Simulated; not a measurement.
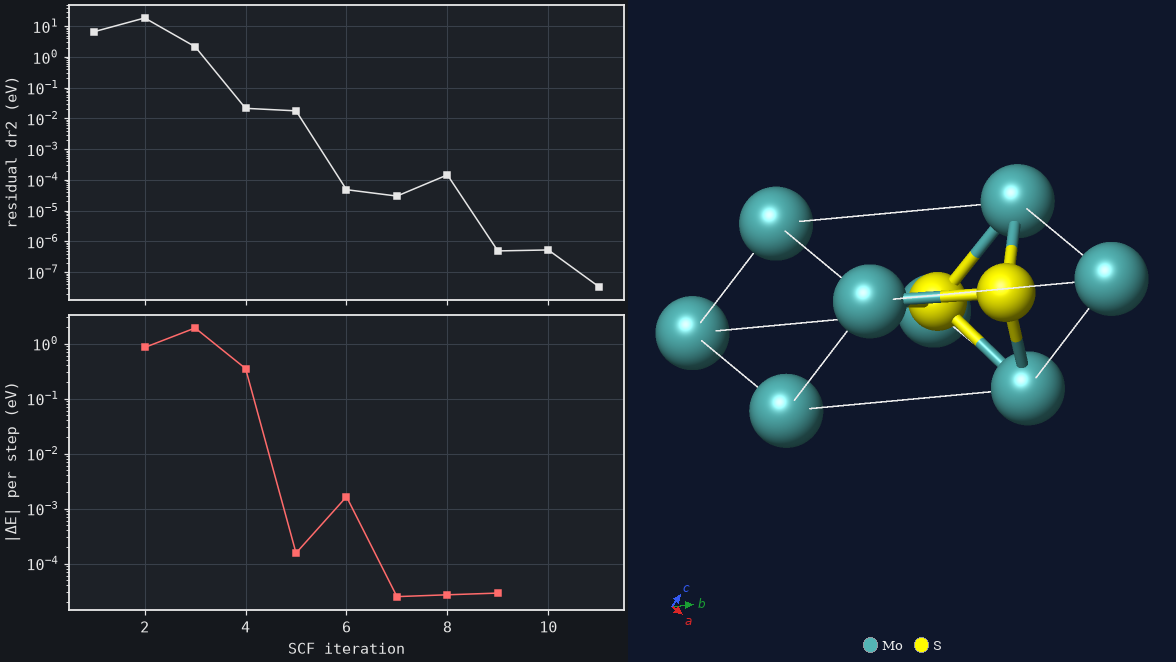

Beside the plot: the structure.

The plot shows the SCF iterations of a calculation: density residual dr2, step-to-step change of the Harris–Foulkes energy. Energy differences below 3 × 10⁻⁶ eV aren't drawn.

- system: MoS$_{2}$ (P1, 3 atoms in the cell; equal xy, yz and zx shear strains of −2 %)
- method: DFT, PBEsol, all-electron PAW with datasets made for the crystal, scalar-relativistic; cutoff 300 eV, 13×13×13 k-mesh, Fermi–Dirac smearing of 0.05 eV

Question: Was self-consistency reached?

Answer: It converged, after 11 iterations. The residual falls unevenly and jumps up by a factor of two or more twice on the way down.

Question: Read the residual at the first and at the last step drawn.

Answer: It starts near 7 and ends near 3 × 10⁻⁸ eV.

Timing: the run behind this (3 atoms in its input) took 5.9 min (wall time) on one thread of Intel Xeon Platinum 8488C (Sapphire Rapids), with a peak memory of 4.6 GiB. The host was shared, and the program was a development build.
